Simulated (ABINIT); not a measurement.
# Which axis? Three views of TiSb

TiSb in the hexagonal space group P6₃/mmc; a = 3.982 Å and c = 6.213 Å. This is the relaxed structure, by PBEsol in ABINIT.

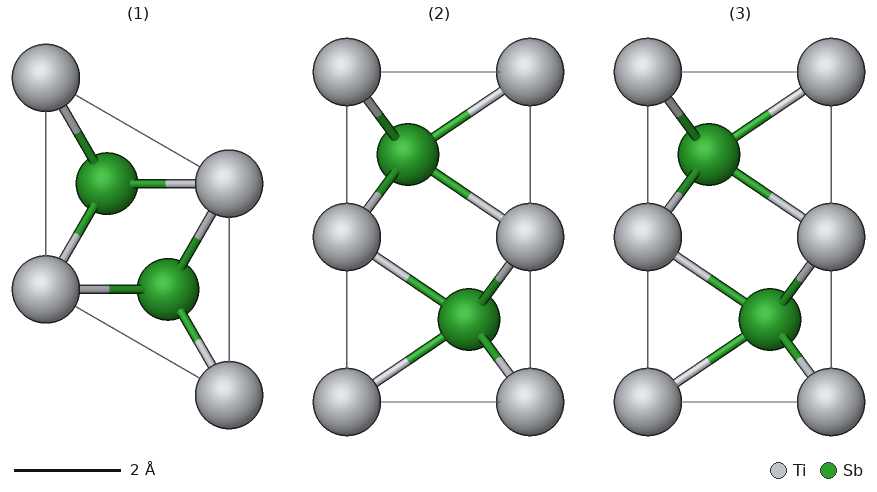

**Which panel looks down c?** Panel (1). Down c the outline of a hexagonal cell is a rhombus with angles of 60° and 120°, 3.98 Å on a side. The other two show rectangles of 3.45 by 6.21 Å, since a and b make an angle of 120° and so one of them is seen foreshortened.

Atoms that lie behind one another merge in such a view: the 14 balls drawn show at 8 places down a, 8 places down b and 6 places down c.

Measured cost: 4.3 min on 8 MPI ranks of AMD EPYC 9B45 (Zen 5), shared host (ABINIT, relax cell and atoms, PBEsol, TiSb, 4 atoms, k-mesh 12×12×6, cutoff 544.2 eV).
